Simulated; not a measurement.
# A workflow on C5H9N (valeronitrile)

Wanted: a series of 17 runs (MP2/aug-cc-pVDZ, RPA@PBE/def2-SVP, MP2/def2-SVP, UMP2/def2-SVP) of C5H9N. The setting varied is the lower state search, accuracy. 

The calculation is run with an electronic-structure code.

**Experimental background.**

The measurements concern individual conformers of free C₅H₉N, so each should be compared with a calculation on the same conformer, not with a thermal average. AA is the anti-anti form, AG has its methyl end gauche, and GA has its cyano end gauche.

Millimetre-wave spectroscopy of low-pressure gas with natural isotopic composition gives these ground-state rotational constants [1]:

- AA: A = 15028.687, B = 1334.106 and C = 1263.858 MHz
- AG: A = 11887.577, B = 1486.186 and C = 1415.762 MHz
- GA: A = 7635.625, B = 1788.634 and C = 1554.222 MHz

The standard deviations are at most 0.0022 MHz, and the constants refer to Watson's S reduction in the Iʳ representation [1]. They easily identify the conformer, but their precision far exceeds what an equilibrium structure can be tested against. Zero-point motion usually lowers rotational constants, typically by up to about 1%, although torsional motion in a flexible chain can change the size or even the sign of the shift for a single constant. A close test therefore needs a vibrational correction for each conformer.

Electric dipole moments of AA and GA come from the Stark effect, measured by Fourier-transform microwave spectroscopy in a supersonic expansion in argon [2]. For AA, |μₐ| = 3.9047 ± 0.0032 D and |μ_b| = 1.6662 ± 0.0016 D, with a total of 4.2454 ± 0.0036 D [2]. For GA, |μₐ| = 2.6856 ± 0.0015 D, |μ_b| = 2.8521 ± 0.0036 D and |μ_c| = 0.390 ± 0.017 D, with a total of 3.9368 ± 0.0036 D [2]. The small c component is the least precise and adds little to the total.

These are also ground-state values. Calculations reported with the measurements put the vibrationally averaged total moments about 1% below the equilibrium ones [2]. That shift is larger than the experimental uncertainty of the totals, so it matters when a static dipole is compared.

The ¹⁴N quadrupole coupling constants come from a combined fit that includes earlier molecular-beam hyperfine data [1]:

- AA: χₐₐ = −2.7267 ± 0.0016 and χ_bb = 0.6753 ± 0.0017 MHz
- AG: χₐₐ = −3.6437 ± 0.0022 and χ_bb = 1.9877 ± 0.0021 MHz
- GA: χₐₐ = −0.0413 ± 0.0021 and χ_bb = −1.9351 ± 0.0018 MHz

The third diagonal element follows from the zero trace. A computed field-gradient tensor must first be rotated into the conformer's principal inertial axes. The near-zero χₐₐ of GA reflects the tilt of the cyano group from the a axis, so it tests orientation more than field-gradient strength, and its absolute error is more telling than its percentage error.

Sources

[1] "The quest for complex molecules in space: Laboratory spectroscopy of n-butyl cyanide, n-C4H9CN, in the millimeter wave region and its astronomical search in Sagittarius B2(N)" (2012, arXiv:1204.2686)
[2] "Electric Dipole Moments from Stark Effect in Supersonic Expansion: n-Propanol, n-Butanol, and n-Butyl Cyanide" (2023, doi:10.3390/molecules28041692)

This is context; the session makes no direct comparison.

### Step 1. The structure to begin with

The species is C5H9N (15 atoms), meant as a singlet with charge 0. SMILES: `CCCCC#N`. Geometry: relaxed at PBE0-D4/def2-TZVP. This is one conformer, not always the lowest.

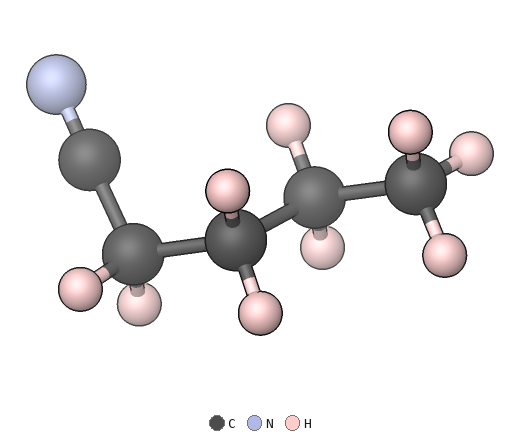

The structure, seen from a chosen angle (carbon dark grey, nitrogen light blue, hydrogen pink).

### Step 2. Energy and gradient at MP2/aug-cc-pVDZ (start density atoms) (run 1)

Input file job.yaml:

```yaml
basis:
  gaussian:
    orbitals: aug-cc-pVDZ
crystal:
  periodic: [false, false, false]
  atoms:
    - {symbol: C, position_ang: [-1.123960, 1.207170, -1.343760]}
    - {symbol: C, position_ang: [-0.761110, 0.358820, -0.138070]}
    - {symbol: C, position_ang: [0.543340, -0.395320, -0.330270]}
    - {symbol: C, position_ang: [0.931100, -1.255330, 0.873390]}
    - {symbol: C, position_ang: [1.162830, -0.464260, 2.072230]}
    - {symbol: N, position_ang: [1.344630, 0.179750, 3.007140]}
    - {symbol: H, position_ang: [-2.065500, 1.737260, -1.187420]}
    - {symbol: H, position_ang: [-0.352090, 1.954930, -1.545040]}
    - {symbol: H, position_ang: [-1.232750, 0.593880, -2.242720]}
    - {symbol: H, position_ang: [-0.683690, 0.992730, 0.751380]}
    - {symbol: H, position_ang: [-1.564730, -0.358310, 0.066190]}
    - {symbol: H, position_ang: [0.467410, -1.054550, -1.200870]}
    - {symbol: H, position_ang: [1.352800, 0.310530, -0.541100]}
    - {symbol: H, position_ang: [0.141660, -1.980880, 1.094010]}
    - {symbol: H, position_ang: [1.840060, -1.826410, 0.664910]}
correlation:
  method: mp2
output: {forces: true, orbitals: {seedname: orbitals}}
scf:
  lower_state_search: "off"
```

Run with:

```sh
$ dft run job.yaml --threads 1 --pin off --max-ram 3480MiB --events-out events.jsonl --progress --plain --runs-dir runs
```

Standard output, cut to the lines that bear on the results:

```text
Warning: RAYON_NUM_THREADS=1 ignored (pool sized by the plan → 1); use --threads N
Functional definition: HF
  name "HF"
[...]
2177 factors; integrals over basis functions are off by at most 6.4e-4 eV
[...]
mean field -6777.27993973 eV, -249.0604439799 hartree, gradient 2.1e-6 eV, S^2 0.000000; 0 other end points of the search recorded, 0 dependent functions left out
6 core orbitals not correlated: weight in the atoms' cores, before any rotation towards them, 1.000 or more for the frozen orbitals, at most 0.000 for the correlated occupied ones
reference -6777.27993973 eV, -249.0604439799 hartree; 17, 17 occupied and 196, 196 virtual orbitals, 2177 factors
second order -24.02923297 eV of doubles, -0.00000000 eV of singles
[...]
Total energy: -6801.30917270 eV, -249.9435020039 hartree
Atom 0 at    -1.123960     1.207170    -1.343760 Å, force    -0.013911     0.063215    -0.105775 eV/Å
Atom 1 at    -0.761110     0.358820    -0.138070 Å, force    -0.056640    -0.033342     0.152034 eV/Å
Atom 2 at     0.543340    -0.395320    -0.330270 Å, force     0.072985    -0.002119    -0.054229 eV/Å
Atom 3 at     0.931100    -1.255330     0.873390 Å, force    -0.051862    -0.290539    -0.226877 eV/Å
Atom 4 at     1.162830    -0.464260     2.072230 Å, force    -0.566145    -1.930923    -2.863227 eV/Å
Atom 5 at     1.344630     0.179750     3.007140 Å, force     0.658541     2.357503     3.406335 eV/Å
Atom 6 at    -2.065500     1.737260    -1.187420 Å, force    -0.276987     0.154139     0.048905 eV/Å
Atom 7 at    -0.352090     1.954930    -1.545040 Å, force     0.229995     0.211075    -0.041265 eV/Å
Atom 8 at    -1.232750     0.593880    -2.242720 Å, force    -0.031521    -0.190612    -0.244845 eV/Å
Atom 9 at    -0.683690     0.992730     0.751380 Å, force     0.032861     0.193368     0.246970 eV/Å
Atom 10 at    -1.564730    -0.358310     0.066190 Å, force    -0.215553    -0.214878     0.045509 eV/Å
Atom 11 at     0.467410    -1.054550    -1.200870 Å, force    -0.040900    -0.196470    -0.257845 eV/Å
Atom 12 at     1.352800     0.310530    -0.541100 Å, force     0.240338     0.219126    -0.051336 eV/Å
Atom 13 at     0.141660    -1.980880     1.094010 Å, force    -0.225212    -0.191185     0.026335 eV/Å
Atom 14 at     1.840060    -1.826410     0.664910 Å, force     0.244011    -0.148358    -0.080691 eV/Å
Dipole moment:    -0.177771    -0.379344    -0.706106 e Å
Checks for a lower state left out: starts, cluster_reference, orbital_swaps, neighbouring_geometries, increment
```

It took 49 s on 1 thread of Arm Neoverse V1, shared host; peak memory 0.79 GiB.

### Step 3. Energy and gradient at MP2/aug-cc-pVDZ (start density atoms) (run 2)

Input file run.yaml:

```yaml
crystal:
  periodic: [false, false, false]
  atoms:
    - {symbol: C, position_ang: [-1.123960, 1.207170, -1.343760]}
    - {symbol: C, position_ang: [-0.761110, 0.358820, -0.138070]}
    - {symbol: C, position_ang: [0.543340, -0.395320, -0.330270]}
    - {symbol: C, position_ang: [0.931100, -1.255330, 0.873390]}
    - {symbol: C, position_ang: [1.162830, -0.464260, 2.072230]}
    - {symbol: "N", position_ang: [1.344630, 0.179750, 3.007140]}
    - {symbol: H, position_ang: [-2.065500, 1.737260, -1.187420]}
    - {symbol: H, position_ang: [-0.352090, 1.954930, -1.545040]}
    - {symbol: H, position_ang: [-1.232750, 0.593880, -2.242720]}
    - {symbol: H, position_ang: [-0.683690, 0.992730, 0.751380]}
    - {symbol: H, position_ang: [-1.564730, -0.358310, 0.066190]}
    - {symbol: H, position_ang: [0.467410, -1.054550, -1.200870]}
    - {symbol: H, position_ang: [1.352800, 0.310530, -0.541100]}
    - {symbol: H, position_ang: [0.141660, -1.980880, 1.094010]}
    - {symbol: H, position_ang: [1.840060, -1.826410, 0.664910]}
basis:
  gaussian:
    orbitals: aug-cc-pVDZ
correlation:
  method: mp2
scf:
  lower_state_search: light
output: {forces: true, orbitals: {seedname: orbitals}}
```

Run with:

```sh
$ dft run run.yaml --threads 1 --pin off --max-ram 3480MiB --events-out events.jsonl --progress --plain --runs-dir runs
```

Standard output, cut to the lines that bear on the results:

```text
Warning: RAYON_NUM_THREADS=1 ignored (pool sized by the plan → 1); use --threads N
Functional definition: HF
  name "HF"
[...]
2177 factors; integrals over basis functions are off by at most 6.4e-4 eV
[...]
mean field -6777.27993973 eV, -249.0604439799 hartree, gradient 2.1e-6 eV, S^2 0.000000; 0 other end points of the search recorded, 0 dependent functions left out
6 core orbitals not correlated: weight in the atoms' cores, before any rotation towards them, 1.000 or more for the frozen orbitals, at most 0.000 for the correlated occupied ones
reference -6777.27993973 eV, -249.0604439799 hartree; 17, 17 occupied and 196, 196 virtual orbitals, 2177 factors
second order -24.02923297 eV of doubles, -0.00000000 eV of singles
[...]
Total energy: -6801.30917270 eV, -249.9435020039 hartree
Atom 0 at    -1.123960     1.207170    -1.343760 Å, force    -0.013911     0.063215    -0.105775 eV/Å
[...]
Atom 5 at     1.344630     0.179750     3.007140 Å, force     0.658541     2.357503     3.406335 eV/Å
Atom 6 at    -2.065500     1.737260    -1.187420 Å, force    -0.276987     0.154139     0.048905 eV/Å
Atom 7 at    -0.352090     1.954930    -1.545040 Å, force     0.229995     0.211075    -0.041265 eV/Å
Atom 8 at    -1.232750     0.593880    -2.242720 Å, force    -0.031521    -0.190612    -0.244845 eV/Å
Atom 9 at    -0.683690     0.992730     0.751380 Å, force     0.032861     0.193368     0.246970 eV/Å
Atom 10 at    -1.564730    -0.358310     0.066190 Å, force    -0.215553    -0.214878     0.045509 eV/Å
Atom 11 at     0.467410    -1.054550    -1.200870 Å, force    -0.040900    -0.196470    -0.257845 eV/Å
Atom 12 at     1.352800     0.310530    -0.541100 Å, force     0.240338     0.219126    -0.051336 eV/Å
Atom 13 at     0.141660    -1.980880     1.094010 Å, force    -0.225212    -0.191185     0.026335 eV/Å
Atom 14 at     1.840060    -1.826410     0.664910 Å, force     0.244011    -0.148358    -0.080691 eV/Å
Dipole moment:    -0.177771    -0.379344    -0.706106 e Å
```

Wall time 49 s (1 thread of Arm Neoverse V1, shared host); peak memory 0.79 GiB.

Run 3 isn't shown in full; the table further down has it.

### Step 4. The energy at RPA@PBE/def2-SVP (density fitting with def2-universal-jkfit, start density atoms) (run 4)

job.yaml: that of step 2 with these lines changed.

```diff
@@ -1,4 +1 @@
-basis:
-  gaussian:
-    orbitals: aug-cc-pVDZ
 crystal:
@@ -21,6 +18,6 @@
     - {symbol: H, position_ang: [1.840060, -1.826410, 0.664910]}
-correlation:
-  method: mp2
-output: {forces: true, orbitals: {seedname: orbitals}}
-scf:
-  lower_state_search: "off"
+basis:
+  gaussian: {orbitals: def2-SVP, fitting: {mean_field: def2-universal-jkfit}}
+hamiltonian: {xc: {name: PBE}}
+accuracy: medium
+correlation: {method: rpa}
```

Run with:

```sh
$ dft run job.yaml --threads 1 --pin off --max-ram 3480MiB --events-out events.jsonl --progress --plain --runs-dir runs
```

Standard output:

```text
Warning: RAYON_NUM_THREADS=1 ignored (pool sized by the plan → 1); use --threads N
Functional definition: PBE
  name "PBE"
  parameter kappa = 0.804
  parameter beta = 0.06672455060314922
  exchange = pbe_x(kappa = kappa, mu = beta*pi^2/3)
  correlation = pbe_c(beta = beta)
614 factors; integrals over basis functions are off by at most 2.4e-1 eV
mean field evaluation 1: about -6793.2505 eV, gradient 7.4e1 eV
mean field evaluation 2: about -6793.2463 eV, gradient 7.4e1 eV
mean field evaluation 4: about -6804.7648 eV, gradient 3.5e1 eV
mean field evaluation 8: about -6807.3802 eV, gradient 1.8e-1 eV
mean field evaluation 16: about -6807.3815 eV, gradient 4.8e-5 eV
mean field -6807.38153566 eV, -250.1666572266 hartree, gradient 5.0e-6 eV, S^2 0.000000; 0 other end points of the search recorded, 0 dependent functions left out
6 core orbitals not correlated: weight in the atoms' cores, before any rotation towards them, 1.000 or more for the frozen orbitals, at most 0.000 for the correlated occupied ones
reference -6770.36089435 eV, -248.8061737518 hartree; 17, 17 occupied and 106, 106 virtual orbitals, 614 factors
Total energy: -6807.82745676 eV, -250.1830445247 hartree
```

Wall time 6.6 s (1 thread of Arm Neoverse V1, shared host); peak memory 0.15 GiB.

Runs 5 to 16 aren't shown in full; the table further down has their settings and results.

### Step 5. The doublet cation: the energy at UMP2/def2-SVP (start density atoms) (run 17)

Input file molecule.yaml:

```yaml
crystal:
  periodic: [false, false, false]
  atoms:
    - {symbol: C, position_ang: [-1.123960, 1.207170, -1.343760]}
    - {symbol: C, position_ang: [-0.761110, 0.358820, -0.138070]}
    - {symbol: C, position_ang: [0.543340, -0.395320, -0.330270]}
    - {symbol: C, position_ang: [0.931100, -1.255330, 0.873390]}
    - {symbol: C, position_ang: [1.162830, -0.464260, 2.072230]}
    - {symbol: N, position_ang: [1.344630, 0.179750, 3.007140]}
    - {symbol: H, position_ang: [-2.065500, 1.737260, -1.187420]}
    - {symbol: H, position_ang: [-0.352090, 1.954930, -1.545040]}
    - {symbol: H, position_ang: [-1.232750, 0.593880, -2.242720]}
    - {symbol: H, position_ang: [-0.683690, 0.992730, 0.751380]}
    - {symbol: H, position_ang: [-1.564730, -0.358310, 0.066190]}
    - {symbol: H, position_ang: [0.467410, -1.054550, -1.200870]}
    - {symbol: H, position_ang: [1.352800, 0.310530, -0.541100]}
    - {symbol: H, position_ang: [0.141660, -1.980880, 1.094010]}
    - {symbol: H, position_ang: [1.840060, -1.826410, 0.664910]}
basis:
  gaussian: {orbitals: def2-SVP}
total_charge: 1
magnetization: {spin_polarized: true, initial_magnetization: 1}
correlation: {method: mp2}
scf: {lower_state_search: full}
```

Run with:

```sh
$ dft run molecule.yaml --threads 1 --pin off --max-ram 3480MiB --events-out events.jsonl --progress --plain --runs-dir runs
```

Standard output, cut to the lines that bear on the results:

```text
Warning: RAYON_NUM_THREADS=1 ignored (pool sized by the plan → 1); use --threads N
Functional definition: HF
  name "HF"
[...]
1338 factors; integrals over basis functions are off by at most 1.5e-3 eV
[...]
mean field -6760.69064015 eV, -248.4507984649 hartree, gradient 6.0e-8 eV, S^2 0.758520; 16 other end points of the search recorded, 0 dependent functions left out
6 core orbitals not correlated: weight in the atoms' cores, before any rotation towards them, 1.000 or more for the frozen orbitals, at most 0.000 for the correlated occupied ones
reference -6760.69064015 eV, -248.4507984649 hartree; 17, 16 occupied and 106, 107 virtual orbitals, 1338 factors
second order -21.59071381 eV of doubles, -0.00000000 eV of singles
Total energy: -6782.28135396 eV, -249.2442425626 hartree
```

It took 2 min on 1 thread of Arm Neoverse V1, shared host; peak memory 0.32 GiB.

### Step 6. Overview of the runs

| run | level | lower state search | accuracy | partner | energy (Eh) | correlation energy (mEh) | wall time |
| --- | --- | --- | --- | --- | --- | --- | --- |
| 1 | MP2/aug-cc-pVDZ (start density atoms) | off | medium | base | -249.943502 | -883.1 | 49 s |
| 2 | MP2/aug-cc-pVDZ (start density atoms) | light | medium | base | -249.943502 | -883.1 | 49 s |
| 3 | MP2/aug-cc-pVDZ (start density atoms) | standard | medium | base | -249.943502 | -883.1 | 48 s |
| 4 | RPA@PBE/def2-SVP (density fitting with def2-universal-jkfit, start density atoms) | default | medium | base | -250.183045 | -1376.9 | 6.6 s |
| 5 | RPA@PBE/def2-SVP (density fitting with def2-universal-jkfit, start density atoms) | default | medium | triplet | -249.917180 | -1347.4 | 71 s |
| 6 | RPA@PBE/def2-SVP (start density atoms) | default | medium | base | -250.184389 | -1378.1 | 8.7 s |
| 7 | RPA@PBE/def2-SVP (start density atoms) | default | medium | triplet | -249.918520 | -1348.7 | 81 s |
| 8 | RPA@PBE/def2-SVP (start density atoms) | default | high | base | -250.184397 | -1378.1 | 38 s |
| 9 | RPA@PBE/def2-SVP (start density atoms) | default | high | triplet | -249.918528 | -1348.7 | 2.8 min |
| 10 | MP2/def2-SVP (start density atoms) | off | medium | base | -249.698143 | -851.5 | 2.6 s |
| 11 | UMP2/def2-SVP (start density atoms) | off | medium | cation | -249.244243 | -793.4 | 11 s |
| 12 | MP2/def2-SVP (start density atoms) | light | medium | base | -249.698143 | -851.5 | 3.9 s |
| 13 | UMP2/def2-SVP (start density atoms) | light | medium | cation | -249.244243 | -793.4 | 88 s |
| 14 | MP2/def2-SVP (start density atoms) | standard | medium | base | -249.698143 | -851.5 | 3.9 s |
| 15 | UMP2/def2-SVP (start density atoms) | standard | medium | cation | -249.244243 | -793.4 | 88 s |
| 16 | MP2/def2-SVP (start density atoms) | full | medium | base | -249.698143 | -851.5 | 3.9 s |
| 17 | UMP2/def2-SVP (start density atoms) | full | medium | cation | -249.244243 | -793.4 | 2 min |

Convergence of the total energy of singlet C5H9N with the lower state search, against the last point:

| lower state search | from the last (mEh) | wall time |
| --- | --- | --- |
| off | +0.000 | 2.6 s |
| light | +0.000 | 3.9 s |
| standard | +0.000 | 3.9 s |
| full | +0.000 | 3.9 s |

The value doesn't move at all over this range, so the setting doesn't bear on it here; the zeros show no convergence.

Convergence of the HOMO energy (Hartree–Fock orbitals) of singlet C5H9N with the lower state search, against the last point:

| lower state search | from the last (eV) | wall time |
| --- | --- | --- |
| off | +0.0000 | 2.6 s |
| light | +0.0000 | 3.9 s |
| standard | +0.0000 | 3.9 s |
| full | +0.0000 | 3.9 s |

The value doesn't move at all over this range, so the setting doesn't bear on it here; the zeros show no convergence.

### Step 7. Summary of results

| quantity | value |
| --- | --- |
| doublet cation, run 17: total energy | -249.24424 Eh |
| doublet cation, run 17: correlation energy (6 core orbitals frozen) | -793.4 mEh |
| doublet cation, run 17: ⟨S²⟩ of the reference determinant | 0.759 |
| vertical ionisation energy (to the doublet cation), MP2/def2-SVP | 12.351 eV |
| vertical energy of the triplet above the singlet, RPA@PBE/def2-SVP (run 4, accuracy medium) | 7.235 eV |
| vertical energy of the triplet above the singlet, RPA@PBE/def2-SVP (run 6, accuracy medium) | 7.235 eV |

At MP2/def2-SVP: the vertical ionisation energy comes to 12.35 eV (285 kcal/mol). At RPA@PBE/def2-SVP: at this shape the triplet lies 7.23 eV (167 kcal/mol) above the singlet. All runs together took 14 min, the longest 2.8 min.
